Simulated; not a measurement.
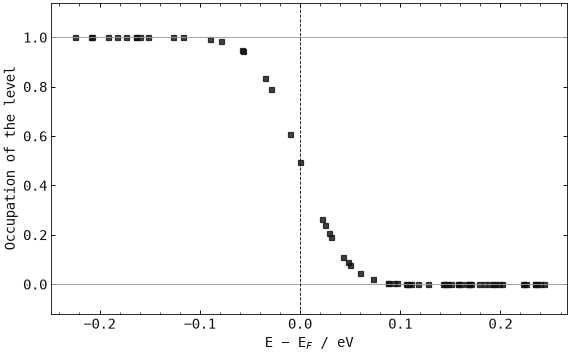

Occupations of the one-electron levels of the k mesh against their energy, from a run on FeCo, space group Pm-3m (No. 221), 2 atoms in the cell, with the program.

Which smearing scheme was used (Fermi-Dirac, Gaussian, Methfessel-Paxton or cold), and about what width?

Answer. Gaussian smearing with a width of 0.05 eV. The occupations stay between 0 and 1 and die off fast, as an error function; the slope at the Fermi level is 1/(√π × width).

Time and hardware: the run behind this (2 atoms in its input) took 2.7 s on 4 threads of Intel Xeon Platinum 8488C (Sapphire Rapids), with a peak memory of 0.45 GiB. The host was shared, and the program was a development build.
